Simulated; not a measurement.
# H_i (bond centre, by O) (0) in a 96-atom cell of SiO2 (P4_2/mnm), part 2 of 2

Aim: the structure, spin and electronic states of H_i (bond centre, by O) in SiO2 (P4_2/mnm) with charge 0. The model is a cell of 96 host atoms with 1 H put in.

Plane-wave PAW DFT, r2SCAN; relaxation and single points of a defect supercell.

So far: The structure; Geometry, r2SCAN.

**3. Single point on the relaxed structure**

Level of this step: plane-wave PAW DFT, r2SCAN; single point of a neutral defect supercell on the structure relaxed with r2SCAN; PAW set soft_1.

Defect states can disperse in a cell of this size, so the energy is taken again at a 2×2×2 shifted mesh, on the relaxed structure. This run also reports how far each state near the gap is spread, and the spin density at the nuclei.

The sampling is now a 2×2×2 shifted mesh.

Input file q0_M1.point/input.yaml:

```yaml
crystal:
  checkpoint: "../q0_M1.relax.run"
  host: checkpoint
basis:
  ecutwfc: 500
  xc_grid: 2
hamiltonian:
  xc: r2scan
  pseudopotentials: { kind: paw, paw: { folder: soft_1 } }
kpoints:
  mp_grid: { grid: [2, 2, 2], shift: [0.5, 0.5, 0.5] }
magnetization:
  spin_polarized: true
  initial_magnetization: 1
  spin_locking: { lock_magnetization: hard }
scf:
  occupations: { method: fermi_dirac, width: 0.01 }
  max_iter: 60
output:
  forces: true
  eigenvalues: true
  charged_corrections:
    epsilon: [3.41, 3.41, 3.58]
    static_epsilon: [11.6, 11.6, 9.01]
    defect_position: [0.63901, 0.73599, 0.3125]
  eigenstates: { localisation: true }
  populations: true
  efg: {}
checkpoint:
  read: "../q0_M1.relax.run"
  write: "../q0_M1.point.run"
  compress: false
  write_wavefunctions: false
  write_every: 100000
```

Launch:

```console
$ dft run input.yaml --threads 8 --pin off --max-ram 22609MiB --backend cpu --events-out ev --progress --plain --runs-dir out
```

Numbers of over 12 decimals in the logs are rounded to 6 here.

The log of the run:

```text
[...]
crystal.checkpoint: the structure is that of <dir>, a `relax` run, at its step 12: its result, under r2scan at a charge of 0 e; 97 atoms read, 0 with a starting moment; crystal.structure_sha256 for this input is
[...]
Crystal: 97 atoms, lattice volume = 747.688 Å³
Basis set: ecut = 500 eV, 18959 PW (Γ), exchange–correlation on 150×150×180 points (8 copies of the dense FFT grid, shifted against one another)
Bands: 354, of which v1, the nominal top of the filled ones, is band 257 counted from 1 (256 counted from 0)
Symmetry: 1 space group operations
[...]
k-points: 4 of 8 (time reversal used)
[...]
Stability of the state it starts from, as read at its close in the collinear treatment: not read, because the mixer in use, unlike msr1, does not test its closes by its own steps (another_mixer); its run was given moments
Starting moments: Σ|m| = 1 μB on 97 of 97 sites; this step starts from the density that it was given
[...]
SCF iter   1: F=—  HF=-56960.061108 eV  |F-HF|=—  |Δ(HF+E_count)|=         —  Δρ=2.27e-4 (↑2.22e-4 ↓2.27e-4)  dr2=9.20e-4  dr2_τ=1.93e-5  dr2_m=2.79e-6  M=1.000 μB ∫|m|=1.103 μB  β_m=1.20  ethr=9.38e-8  ⟨swp⟩=14.1  Hψ=27884  notcnv=0  defer=55
eigensolver tolerance schedule calibrated: the retry pair's looser diagonalisation under-reported the residual by θ = 0.48 (0.11/decade); [...]
[...]
SCF iter   2: F=—  HF=-56960.060983 eV  |F-HF|=—  |Δ(HF+E_count)|=   1.24e-4  Δρ=1.30e-4 (↑1.29e-4 ↓1.30e-4)  dr2=2.77e-4  dr2_τ=3.77e-6  dr2_m=4.15e-8  M=1.000 μB ∫|m|=1.103 μB  β_m=1.20  ethr=9.38e-8  ⟨swp⟩=2.6  Hψ=5219  notcnv=0  defer=49  κ⁻¹=1.0e0(r=1)
[...]
SCF iter   7: F=-56960.061658 eV  HF=-56960.061658 eV  |F-HF|=2.01e-9  |Δ(HF+E_count)|=   3.13e-8  Δρ=6.88e-7 (↑6.88e-7 ↓6.78e-7)  dr2=6.09e-9  dr2_τ=1.48e-10  dr2_m=2.18e-10  M=1.000 μB ∫|m|=1.103 μB  ethr=1.75e-11  ⟨swp⟩=3.0  Hψ=6624  notcnv=0
SCF 1 converged in 7 iterations: F = -56960.061658 eV  dr2 = 6.09e-9
[...]
this state was not tested for a lower state beside it, because the mixer in use, unlike msr1, does not test its closes by its own steps (another_mixer; see scf.mixing.algorithm and scf.lower_state_search)
SCF converged after 7 iterations
Magnetization: 1.0000 μB (257.0000 up, 256.0000 down)
Absolute magnetization: 1.1054 μB (∫|ρ↑−ρ↓|, with the PAW one-centre terms)
[...]
Per-site moments (μB) at R_I (Å): [(0.00173778, 0.702227), (5.911822383350635e-6, 0.721066), (-1.1064992473417534e-5, 0.719604), [... 94 left out ...]
Free energy (F): -56960.061658 eV
[...]
Internal energy: -56960.061658 eV  (E = F + TS)
E sigma→0 (E₀):  -56960.061658 eV
Fermi energy:    13.874801 (↑ 14.869844, ↓ 12.512754) eV
[...]
--- Forces (eV/Å), atoms counted from 1 ---
  atom   1  Si    -0.00173341     0.00199967     0.00386999
  atom   2  Si    -0.00198905     0.00037673    -0.00267805
  [... 25 atoms left out ...]
  atom  28  Si    -0.00044386    -0.00328637     0.00669922
  [... 26 atoms left out ...]
  atom  55  O      0.03185082     0.02396661     0.00524830
  [... 18 atoms left out ...]
  atom  74  Si     0.01959121    -0.01031039    -0.02589976
  [... 3 atoms left out ...]
  atom  78  O     -0.02795889    -0.02432178    -0.00320873
  [... 1 atom left out ...]
  atom  80  O      0.01741385     0.01834663    -0.00074499
  atom  81  O      0.01146693    -0.00075261     0.01160662
  atom  82  O      0.01865903    -0.02600472    -0.00551884
  atom  83  O     -0.02588329     0.02838254     0.00114645
  [... 1 atom left out ...]
  atom  85  Si    -0.00361659     0.00105824     0.01025274
  [... 11 atoms left out ...]
  atom  97  H     -0.00819789     0.00358470     0.01315758
  max |Σ_I F_I| component: 3.65e-3 eV/Å
--- PAW observables at the nuclei: V_zz in 10²¹ V/m², potentials from the cell's mean, atoms counted from 1 ---
  [... 54 lines on atoms farther from the defect left out ...]
  atom  28  Si V_zz =    -0.767868   η = 0.7363   by run symmetry: allowed
            electrostatic potential = -1360.058712 V   contact ρ = 12843.138809 e/Å³   contact ρ_s (e/Å³): all electrons -0.066316, valence -0.063767
  [... 52 lines on atoms farther from the defect left out ...]
  atom  55  O  V_zz =   -10.628488   η = 0.0657   by run symmetry: allowed
[...]
atom  74  Si V_zz =    -6.086494   η = 0.4441   by run symmetry: allowed
[...]
atom  78  O  V_zz =   -10.337534   η = 0.1277   by run symmetry: allowed
[...]
atom  80  O  V_zz =   -11.097964   η = 0.1850   by run symmetry: allowed
[...]
atom  81  O  V_zz =   -10.478128   η = 0.4836   by run symmetry: allowed
[...]
atom  82  O  V_zz =   -10.510537   η = 0.5223   by run symmetry: allowed
[...]
atom  83  O  V_zz =   -12.055368   η = 0.0978   by run symmetry: allowed
[...]
atom  85  Si V_zz =    +2.241017   η = 0.9306   by run symmetry: allowed
[...]
atom  97  H  V_zz =    +1.173036   η = 0.2385   by run symmetry: allowed
[...]
--- Band table (eV; the first three rows and the last of 8) ---
[...]
[... further k-points left out ...]
--- Löwdin populations: 97 sites ---
  site symbol       q [e]    m [muB]
     0     Si      2.3342     0.0034
     1     Si      2.3383     0.0000
  [... 25 atoms left out ...]
    27     Si      2.3348    -0.0044
  [... 26 atoms left out ...]
    54      O      6.7346     0.0023
  [... 18 atoms left out ...]
    73     Si      2.4874     0.2172
  [... 3 atoms left out ...]
    77      O      6.7391     0.0732
  [... 1 atom left out ...]
    79      O      6.7324     0.0114
    80      O      6.6772     0.3216
    81      O      6.7394     0.0591
    82      O      6.7309     0.0141
  [... 1 atom left out ...]
    84     Si      2.3368    -0.0043
  [... 11 atoms left out ...]
    96      H      0.8752     0.2298
  spilling = 0.011981 (of n_electrons = 513.000000)
```

Elapsed: 3.2 min, on 8 threads of Arm Neoverse V2, shared host; peak memory 11 GiB; 22 min of CPU time.

Under r2SCAN at a 2×2×2 shifted mesh the largest force component on this structure is 0.03 eV/Å.

States next to the filling edge at the first k-point, on the run's own zero (eigenstates.tsv). The participation number counts the atoms that a state is spread over, of 97; bands count from 0.

```tsv
spin	band	energy (eV)	occupation	participation	largest share on	share
down	250	9.112	1.00	40.6	O81	0.07
down	251	9.196	1.00	39.1	O44	0.07
down	252	9.241	1.00	55.7	O20	0.03
down	253	9.295	1.00	44.2	O30	0.06
down	254	9.480	1.00	46.2	O81	0.07
down	255	9.999	1.00	63.2	O44	0.03
down	256	15.032	0.00	5.2	H97	0.31
down	257	17.038	0.00	87.5	Si51	0.02
down	258	18.191	0.00	81.3	Si13	0.02
down	259	18.414	0.00	65.5	Si52	0.05
down	260	18.490	0.00	72.6	Si51	0.04
up	251	9.159	1.00	44.8	O44	0.06
up	252	9.233	1.00	58.9	O79	0.03
up	253	9.270	1.00	51.2	O44	0.05
up	254	9.452	1.00	57.1	O44	0.05
up	255	9.984	1.00	64.3	O44	0.02
up	256	12.699	1.00	5.0	H97	0.30
up	257	17.016	0.00	87.5	Si51	0.02
up	258	18.179	0.00	81.6	Si13	0.02
up	259	18.395	0.00	62.7	Si52	0.05
up	260	18.472	0.00	75.4	Si51	0.03
up	261	18.554	0.00	70.3	Si40	0.03
```

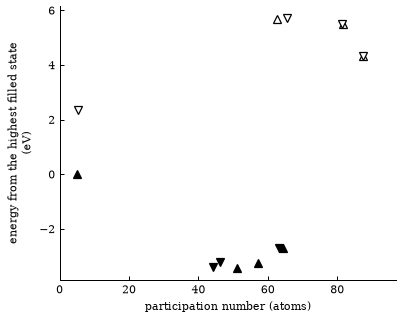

States next to the filling edge at the first k-point: energy against spread. Filled marks are occupied, open marks empty; triangles up and down are the spins.

Under r2SCAN at the first k-point of a 2×2×2 shifted mesh, the highest filled state is spin up, spread over 5 of 97 atoms, and the lowest empty one, 2.33 eV above it, is spin down, spread over 5 of 97 atoms.

Löwdin populations of the atoms near the centre, and their excess over far atoms of the same element, which can also hold differences between inequivalent host sites (the log counts sites from 0):

```tsv
atom	distance from the centre (Å)	electrons	excess
H97	0.65	0.875	-
Si74	1.09	2.487	0.147
O81	1.28	6.677	-0.057
O83	1.81	6.731	-0.004
O80	2.02	6.732	-0.002
O78	2.10	6.739	0.004
Si85	2.11	2.337	-0.003
O82	2.18	6.739	0.005
```

The largest moments in the atoms' spheres: O81 0.22, H97 0.15, O78 0.07, O82 0.06, Si74 0.05, O83 0.01 μB.

Contact couplings A = (2/3) μ0 ge μB gN μN ρs / (2S h), for each element's most abundant magnetic isotope:

```tsv
atom	isotope	distance from the centre (Å)	contact spin density (e/Å³)	A (MHz)
Si74	29Si	1.09	5.40	-710.7
H97	1H	0.65	0.856	566.9
O81	17O	1.28	2.32	-208.8
O78	17O	2.10	1.17	-105.3
O82	17O	2.18	0.819	-73.6
Si1	29Si	3.45	0.112	-14.8
Si76	29Si	3.64	0.108	-14.3
O80	17O	2.02	0.154	-13.8
O83	17O	1.81	0.141	-12.6
Si85	29Si	2.11	-0.0948	12.5
```

From the caveats of place-levels on the r2SCAN run of this state at a 2×2×2 shifted mesh, each cut to its opening words:

- charge 0 (1 μB): its displacements don't fall off away from the defect: farther atoms stand 0.016 Å off the host's places
- charge 0 (1 μB): flagged: stability check not made

**4. Results**

- charge: 0
- total moment: 1.00 μB, locked in the input
- energy gained in the first finished relaxation of this state as set up: 17.62 eV, from the start as set up
- largest displacement from the places given at the start: 0.65 Å
- neighbours of H97: O 1.25, Si 1.49, O 1.93, O 2.07, O 2.09, Si 2.20 Å
- highest filled state at the first k-point: spin up, spread over 5 of 97 atoms
- lowest empty state at the first k-point: 2.33 eV above it, spin down, spread over 5 of 97 atoms
- largest contact hyperfine coupling: -711 MHz (29Si, Si74)

At charge 0 the cell relaxes by 17.62 eV from its start (a figure that depends in part on that start) in its first finished relaxation; after the last one (r2SCAN) atoms stand up to 0.65 Å from the places given at the start; at the first k-point the highest filled state is spread over 5 of 97 atoms and the lowest empty one lies 2.33 eV above it. place-levels (r2SCAN) holds charge 0 at 1 μB, and puts (+1/0) at 5.87 eV (no change of the lowest state) and (0/−1) at 3.50 eV (no change of the lowest state) above the valence top, with a gap of 6.53 eV. The energy fell by 17.617 eV from the randomly displaced start; against the sites as typed, H97 ends farthest off, by 0.65 Å, once the mean shift is taken out. H97 ends 0.65 Å from where it was put, so the defect's name tells the start alone. Limits: r2SCAN makes the gap too small and tends to spread out bound carriers.

[Logs are printed without paths, hosts, clocks, repeated set-up lines and the standing remarks that a program may print on its own settings, such as how far it seeks lower states.]

[Hosts, paths, dates, database ids (printed as entryN), source tags and the programs' standing remarks are cut or masked in the printed files.]

[A defect's name tells the site on which it was built; relaxed atoms can leave that site.]

[For some hosts the program warned that the k-mesh of the response run may be too coarse for force constants and the static dielectric constant; such warnings are not shown here.]
